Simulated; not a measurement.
# A hop: F_i in VInO₄

An F interstitial in VInO₄ (Cmcm), in a supercell of 48 atoms with charge −1. A path for an F atom between two relaxed sites was found by the nudged elastic band method with five images, the highest of which climbs to the saddle (PBEsol). Points are images; the line only guides the eye.

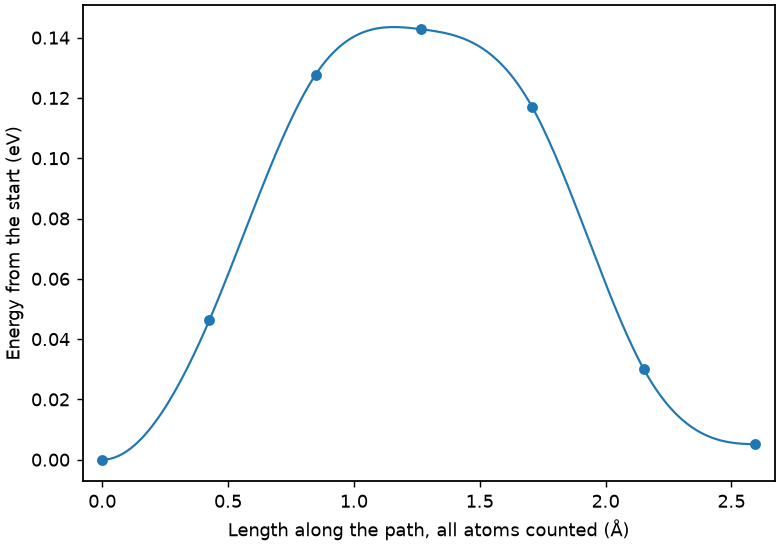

The barrier is 0.14 eV, the same both ways to within 0.01 eV. At the highest image the moving F atom is 2.20 Å from its nearest neighbour, an In atom, against 2.01 Å from a V atom at the start. With an assumed attempt frequency of 10¹³ per second, that means about 1.3 × 10¹² hops per second at 800 K. No image-charge correction is applied; it largely cancels along a path at fixed charge. The host's structure is taken as given; whether VInO₄ has it at room conditions isn't tested.

Values given without a source come from calculations.

The run (nudged elastic band, PBEsol, V8In8O32F, 49 atoms, charge -1, k-mesh 1×1×1, cutoff 420 eV) took 13 min on 4 threads of Arm Neoverse V2, shared host.
